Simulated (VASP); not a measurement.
# BaTiO3: O into a neighbouring O vacancy, part 3 of 7

Aim: the barrier for one hop in BaTiO3: O into a neighbouring O vacancy. The start is a cell from a database of measured crystal structures.

VASP 6.6.1; PBEsol, no spin polarisation; plane waves and PAW (Ba_sv, Ti, O).

So far. Step 2 (Relax the host): The run ended after 3 ionic steps, 0.005 eV below its first step, once forces and stress met EDIFFG = -0.02.

### 3. Relax the start (continued)

OUTCAR, selected parts (step 3):

```text
NELECT = 248

 ion  position               nearest neighbor table
   1  0.251  0.252  0.251-  22 2.79  34 2.79  33 2.81  29 2.82  24 2.83  35 2.83  18 2.84  25 2.84
                            28 2.84  20 2.85  32 2.86  11 3.42  16 3.43  15 3.44  12 3.44  14 3.47
   2  0.247  0.252  0.751-  19 2.76  32 2.78  24 2.79  17 2.80  34 2.81  35 2.81  25 2.82  28 2.82
                            23 2.84  21 2.85  33 2.86  29 2.87  11 3.38  12 3.41  15 3.44  10 3.46
   3  0.249  0.751  0.251-  33 2.79  20 2.80  22 2.82  27 2.82  18 2.82  30 2.83  26 2.83  34 2.83
                            35 2.83  31 2.84  32 2.87  12 3.43  14 3.43  13 3.43  10 3.45  11 3.45
   4  0.251  0.750  0.751-  26 2.78  32 2.80  35 2.80  23 2.81  30 2.82  21 2.82  27 2.82  19 2.83
                            17 2.83  34 2.84  31 2.84  33 2.85  13 3.42  12 3.43  11 3.44  14 3.45
   5  0.748  0.250  0.249-  29 2.80  38 2.80  37 2.82  28 2.82  39 2.82  20 2.83  25 2.83  22 2.83
                            18 2.83  24 2.83  36 2.85  15 3.44  16 3.45   9 3.45  14 3.46  13 3.46
   6  0.752  0.250  0.749-  25 2.79  17 2.81  19 2.81  28 2.82  24 2.82  36 2.82  29 2.82  21 2.83
                            39 2.83  37 2.83  38 2.84  23 2.84  10 3.44   9 3.44  15 3.46  11 3.46
   7  0.748  0.749  0.250-  31 2.80  20 2.80  30 2.80  18 2.81  39 2.81  38 2.81  37 2.81  22 2.82
                            36 2.84  27 2.84  26 2.87   9 3.42  14 3.43  13 3.44  16 3.44  15 3.46
   8  0.749  0.753  0.753-  36 2.76  21 2.80  26 2.80  30 2.81  31 2.82  23 2.82  37 2.83  27 2.83
                            17 2.83  38 2.84  39 2.86  19 2.87   9 3.38  13 3.42  14 3.44  10 3.45
   9  0.993  0.995  1.000-  36 1.93  26 1.97  17 1.99  32 2.05  24 2.06   8 3.38   7 3.42   6 3.44
                             5 3.45   3 3.46   4 3.46   2 3.50   1 3.53
  10  0.999  0.001  0.501-  37 1.95  17 2.00  33 2.00  25 2.01  27 2.01   6 3.44   3 3.45   8 3.45
                             2 3.46   5 3.46   7 3.47   4 3.47   1 3.47
  11  0.005  0.497  0.999-  24 1.95  34 1.96  19 1.97  18 1.99  26 2.01  38 2.04   2 3.38   1 3.42
                             4 3.44   3 3.45   6 3.46   5 3.48   8 3.50   7 3.50
  12  0.005  0.502  0.502-  35 1.95  27 1.97  25 1.99  19 2.00  18 2.02  39 2.04   2 3.41   4 3.43
                             3 3.43   1 3.44   6 3.47   7 3.49   8 3.49   5 3.51
  13  0.499  0.996  0.000-  30 1.95  20 1.99  32 1.99  28 2.00  36 2.01  21 2.02   8 3.42   4 3.42
                             3 3.43   7 3.44   5 3.46   1 3.48   2 3.49   6 3.49
  14  0.500  0.997  0.498-  31 1.97  20 1.99  21 1.99  33 2.00  37 2.03  29 2.03   7 3.43   3 3.43
                             8 3.44   4 3.45   5 3.46   1 3.47   6 3.48   2 3.51
  15  0.500  0.498  1.000-  34 1.99  22 1.99  38 2.00  28 2.01  30 2.02  23 2.03   5 3.44   1 3.44
                             2 3.44   6 3.46   4 3.46   7 3.46   8 3.47   3 3.48
  16  0.500  0.500  0.499-  23 1.97  29 1.98  39 1.99  22 1.99  31 2.00  35 2.00   1 3.43   7 3.44
                             5 3.45   3 3.46   6 3.46   4 3.47   2 3.47   8 3.48
  17  0.001  0.002  0.751-   9 1.99  10 2.00   2 2.80   6 2.81   8 2.83   4 2.83
  18  0.998  0.502  0.249-  11 1.99  12 2.02   7 2.81   3 2.82   5 2.83   1 2.84
  19  0.002  0.497  0.752-  11 1.97  12 2.00   2 2.76   6 2.81   4 2.83   8 2.87
  20  0.500  0.997  0.249-  13 1.99  14 1.99   7 2.80   3 2.80   5 2.83   1 2.85
  21  0.500  0.001  0.748-  14 1.99  13 2.02   8 2.80   4 2.82   6 2.83   2 2.85
  22  0.497  0.501  0.249-  15 1.99  16 1.99   1 2.79   3 2.82   7 2.82   5 2.83
  23  0.501  0.502  0.746-  16 1.97  15 2.03   4 2.81   8 2.82   6 2.84   2 2.84
[...]
38  0.750  0.500  0.002-  15 2.00  11 2.04   5 2.80   7 2.81   6 2.84   8 2.84
  39  0.750  0.500  0.498-  16 1.99  12 2.04   7 2.81   5 2.82   6 2.83   8 2.86

 Found      8 irreducible k-points:

   k-points           NKPTS =      8   k-points in BZ     NKDIM =      8   number of bands    NBANDS=    156

   dimension x,y,z NGX =    40 NGY =   40 NGZ =   40
   dimension x,y,z NGXF=    80 NGYF=   80 NGZF=   80

   ENCUT  =  400.0 eV  29.40 Ry    5.42 a.u.  13.02 13.02 13.02*2*pi/ulx,y,z

 E-fermi :   2.4752

 k-point     1 :       0.0000    0.0000    0.0000
  band No.  band energies     occupation
    ...
    120       1.9540      2.00000
    121       2.1406      2.00000
    122       2.1428      2.00000
    123       2.1475      2.00000
    124       2.2296      2.00000
    125       4.0649      0.00000
    126       4.0958      0.00000
    127       4.1105      0.00000
    128       4.2356      0.00000
    129       4.2588      0.00000
    ...

 k-point     2 :       0.5000    0.0000    0.0000
  band No.  band energies     occupation
    ...
    120       1.7351      2.00000
    121       1.7452      2.00000
    122       1.7783      2.00000
    123       1.8007      2.00000
    124       2.1392      2.00000
    125       4.1246      0.00000
    126       4.2054      0.00000
    127       4.4976      0.00000
    128       4.6577      0.00000
    129       4.8360      0.00000
    ...

  Total      -24.9881665    -24.5982334    -18.7156800     -0.3487882     -0.3031884      0.3406580
  in kB      -78.7213270    -77.4929036    -58.9608353     -1.0988028     -0.9551479      1.0731899
  external PRESSURE =     -71.7250220 kB  Pullay stress =       0.0000000 kB

  energy-cutoff  :      400.00
  volume of cell :      508.57
      direct lattice vectors                 reciprocal lattice vectors
     7.982106578  0.000000000  0.000000000     0.125280211  0.000000000  0.000000000
     0.000000000  7.982106578  0.000000000     0.000000000  0.125280211  0.000000000
     0.000000000  0.000000000  7.982106578     0.000000000  0.000000000  0.125280211

 POSITION                                       TOTAL-FORCE (eV/Angst)
 -----------------------------------------------------------------------------------
      2.06519      2.03025      2.00546        -0.004890     -0.007726      0.006481
      2.05370      2.01387      5.99520         0.005717     -0.016134     -0.002870
      2.05184      5.92940      2.00164        -0.005356      0.008043      0.006299
      2.04867      5.93181      5.99337         0.004513      0.005491     -0.002723
      5.94266      2.03693      2.00494         0.014505     -0.004554      0.013597
      5.96603      2.01659      5.99735         0.003854     -0.012544     -0.004945
      5.95128      5.91706      2.00081         0.007728      0.006584      0.017370
      5.96950      5.92618      5.99639         0.003509      0.009033     -0.006019
      0.03138      7.94491      7.82193         0.006003      0.007823     -0.012157
      0.03542      7.94885      4.14292        -0.004042     -0.017358      0.001724
      0.04749      3.92372      0.07825         0.013164      0.002318     -0.005869
      0.05076      3.92994      4.02822        -0.005167     -0.005084     -0.011840
      4.04512      7.93227      0.07688         0.037722     -0.005739     -0.003348
      4.05662      7.93073      4.02910         0.001428     -0.010730     -0.001870
      4.04288      3.93408      0.02315        -0.000271      0.017753     -0.010722
      4.04480      3.93756      4.03293         0.006293      0.004016     -0.010351
      0.00242      7.97937      5.98138         0.004253     -0.003940     -0.001351
      7.96373      4.00060      1.96117        -0.005094     -0.009291      0.016465
      7.96134      3.99592      5.93612        -0.001227     -0.010210      0.001650
      3.98284      0.02111      1.96313         0.003845     -0.002691     -0.013361
      3.98793      0.02420      5.93839         0.003343     -0.006425      0.001496
      3.97545      4.00829      1.95898        -0.002715     -0.002379     -0.009154
      3.97420      4.01028      5.95862        -0.003396     -0.005986      0.000742
      7.96365      1.96572      0.08436        -0.015184     -0.000520     -0.007712
      7.95927      1.96433      3.88850         0.005163      0.033580      0.001695
      7.96256      6.07388      0.09184        -0.013506      0.014048     -0.004713
      7.95784      6.07227      3.87977         0.005475      0.003681      0.007225
      3.97868      2.02351      7.94864        -0.001831      0.008503      0.008190
      3.97572      2.02663      3.97848        -0.000000      0.018830     -0.000731
      3.97907      6.03456      7.94860        -0.001913     -0.001854      0.010445
      3.97621      6.02896      3.97833         0.000556     -0.007318     -0.006588
      1.91391      0.02675      0.08693        -0.010630      0.001755      0.008638
      1.90893      0.02270      3.88254         0.008876      0.000736     -0.004248
      1.95181      4.00516      7.94866         0.005309     -0.002425      0.006791
      1.95347      4.00721      3.97551         0.010324     -0.008152      0.003038
      6.02205      0.02533      0.08212        -0.017576      0.003677      0.002317
      6.01605      0.02113      3.89117        -0.021796      0.003133     -0.007277
      5.96255      4.00537      7.94824        -0.019537     -0.002955      0.008679
      5.95658      4.00735      3.97618        -0.017450     -0.004986      0.005005
 -----------------------------------------------------------------------------------
    total drift:                               -0.028537      0.030341      0.001355

  FREE ENERGIE OF THE ION-ELECTRON SYSTEM (eV)
  ---------------------------------------------------
  free  energy   TOTEN  =      -331.5793373224 eV

  energy  without entropy=     -331.5793373224  energy(sigma->0) =     -331.57933732

 total charge
# of ion       s       p       d       tot
------------------------------------------
    1        2.003   5.626   0.337   7.966
    2        2.001   5.625   0.323   7.949
    3        2.003   5.625   0.332   7.960
    4        2.001   5.625   0.322   7.947
    5        2.003   5.627   0.339   7.969
    6        2.001   5.626   0.323   7.949
    7        2.003   5.626   0.336   7.966
    8        2.001   5.625   0.323   7.949
    9        0.573   1.035   2.757   4.365
   10        0.573   1.029   2.759   4.361
   11        0.533   0.985   2.565   4.083
   12        0.531   0.987   2.552   4.070
   13        0.531   0.985   2.558   4.074
   14        0.531   0.987   2.555   4.073
   15        0.543   1.016   2.591   4.150
   16        0.544   1.018   2.599   4.161
   17        1.593   3.488   0.000   5.081
   18        1.590   3.443   0.000   5.032
   19        1.587   3.433   0.000   5.021
   20        1.590   3.442   0.000   5.032
   21        1.587   3.433   0.000   5.020
   22        1.587   3.450   0.000   5.037
   23        1.588   3.454   0.000   5.041
   24        1.587   3.435   0.000   5.021
   25        1.587   3.432   0.000   5.019
   26        1.588   3.428   0.000   5.016
   27        1.588   3.426   0.000   5.014
   28        1.588   3.447   0.000   5.035
   29        1.588   3.447   0.000   5.035
   30        1.588   3.443   0.000   5.031
   31        1.588   3.444   0.000   5.032
   32        1.588   3.428   0.000   5.016
   33        1.588   3.426   0.000   5.014
   34        1.588   3.443   0.000   5.031
   35        1.588   3.444   0.000   5.032
   36        1.586   3.433   0.000   5.020
   37        1.587   3.433   0.000   5.020
   38        1.588   3.446   0.000   5.034
   39        1.588   3.446   0.000   5.034
--------------------------------------------------
tot         56.901 132.191  23.569 212.661

[... 1 part as in an earlier step ...]

[... 6 further parts left out ...]
```

Relaxation path (22 of 47):

```tsv
step	energy less that of the first step (eV)	largest force (eV/Å)
1	0.0000	5.0168
3	-1.6983	0.6064
5	-1.8412	0.4768
8	-1.9217	0.6332
10	-1.9410	0.1693
12	-1.9588	0.1263
14	-1.9677	0.1289
16	-1.9762	0.1227
19	-1.9817	0.2004
21	-1.9869	0.1221
23	-1.9901	0.0893
25	-1.9934	0.0928
27	-1.9949	0.1719
29	-1.9980	0.0851
32	-2.0002	0.0805
34	-2.0017	0.1171
36	-2.0039	0.0784
38	-2.0063	0.1684
40	-2.0086	0.1003
43	-2.0100	0.0795
45	-2.0120	0.0635
47	-2.0137	0.0383
```

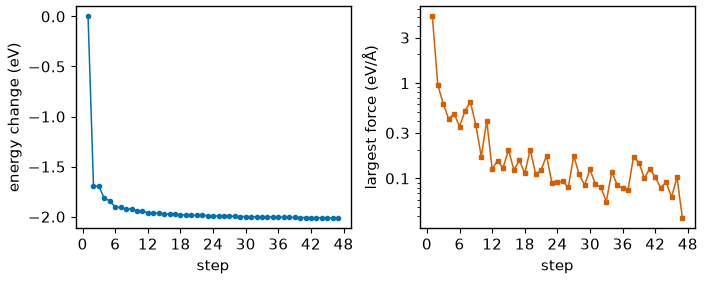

Energy and largest force along the relaxation.

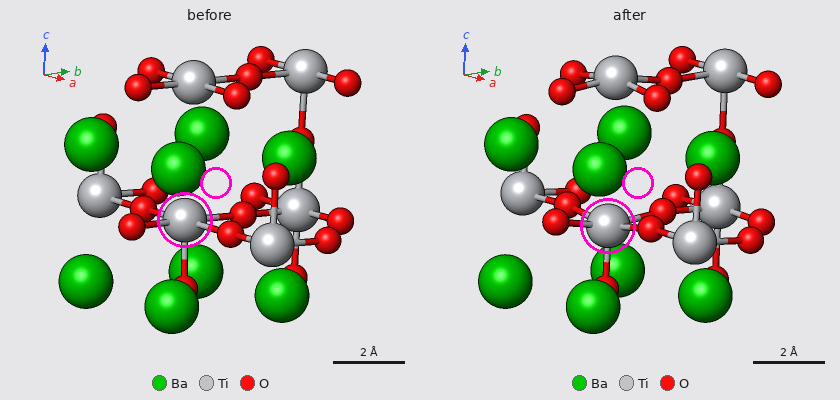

Before and after: the atoms that start within 5 Å of the centre. Ti9, which moves most, is ringed if it is among them. A ring with no atom in it marks the empty centre.

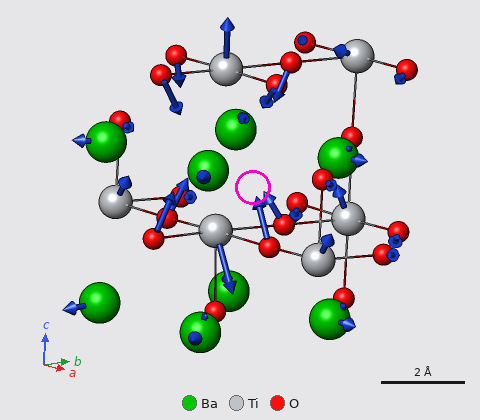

Displacements in the relaxation near the centre, exaggerated; the longest in the cell stands for 0.18 Å. A ring marks the centre wherever it is empty.

The atoms that moved most (Å):

```tsv
atom	dx	dy	dz	length
Ti9	0.086	0.001	-0.157	0.179
O27	-0.022	0.095	-0.127	0.160
Ti10	0.044	-0.038	0.148	0.158
O26	-0.037	0.094	0.121	0.158
O32	-0.076	0.006	0.132	0.153
O36	0.028	0.043	0.112	0.123
O33	-0.084	0.022	-0.080	0.118
O25	-0.007	-0.046	-0.108	0.117
```

Final coordinates:

```
Ba Ti O
1.0
     7.98211    0.00000    0.00000
     0.00000    7.98211    0.00000
     0.00000    0.00000    7.98211
Ba Ti O
8 8 23
Direct
  0.25873 0.25435 0.25124
  0.25729 0.25230 0.75108
  0.25705 0.74284 0.25077
  0.25666 0.74314 0.75085
  0.74450 0.25519 0.25118
  0.74743 0.25264 0.75135
  0.74558 0.74129 0.25066
  0.74786 0.74243 0.75123
  0.00393 0.99534 0.97993
  0.00444 0.99583 0.51903
  0.00595 0.49156 0.00980
  0.00636 0.49234 0.50466
  0.50677 0.99376 0.00963
  0.50821 0.99356 0.50477
  0.50649 0.49286 0.00290
  0.50673 0.49330 0.50525
  0.00030 0.99966 0.74935
  0.99770 0.50120 0.24570
  0.99740 0.50061 0.74368
  0.49897 0.00264 0.24594
  0.49961 0.00303 0.74396
  0.49805 0.50216 0.24542
  0.49789 0.50241 0.74650
  0.99769 0.24627 0.01057
  0.99714 0.24609 0.48715
  0.99755 0.76094 0.01151
  0.99696 0.76074 0.48606
  0.49845 0.25351 0.99581
  0.49808 0.25390 0.49842
  0.49850 0.75601 0.99580
  0.49814 0.75531 0.49841
  0.23977 0.00335 0.01089
  0.23915 0.00284 0.48641
  0.24452 0.50177 0.99581
  0.24473 0.50202 0.49805
  0.75444 0.00317 0.01029
  0.75369 0.00265 0.48749
  0.74699 0.50179 0.99576
  0.74624 0.50204 0.49814
```

Numbers from this step:

```yaml
electronic_cycles: 372
electrons: 248
free_energy_toten: -331.5793 eV
fermi_energy: 2.475 eV
gap_on_the_k_mesh: 1.835 eV
least_direct_gap_on_the_k_mesh: 1.835 eV
```

The run ended after 47 ionic steps, 2.014 eV below its first step, once the forces on the free atoms met EDIFFG = -0.05.

Wall times in the study that this comes from, which may hold more runs than are used here (VASP, PBEsol), all on 6 MPI ranks of Intel Xeon 6975P-C (Granite Rapids), shared host:

| run | formula | atoms | charge | k-mesh | cutoff | runs | wall time |
| --- | --- | --- | --- | --- | --- | --- | --- |
| cell relaxation | BaTiO3 | 5 | 0 | 5×5×5 | 520 eV | 1 | 7 s |
| relaxation of atoms | Ba8Ti8O23 | 39 | +2 | 2×2×2 | 400 eV | 2 | 12 to 16 min each |
| nudged elastic band | Ba8Ti8O23 | 39 | +2 | 2×2×2 | 400 eV | 1 | 16 min |

(Part 3 of 7 ends here.)

[Lines on the potential files, build, host, timing and source positions are cut from VASP's logs without a mark.]

[Logs are printed without paths, hosts, clocks, repeated set-up lines and the standing remarks that a program may print on its own settings, such as how far it seeks lower states.]

[Hosts, paths, dates, database ids (printed as entryN), source tags and the programs' standing remarks are cut or masked in the printed files.]

[Runs that stopped without an error message from VASP are left out.]
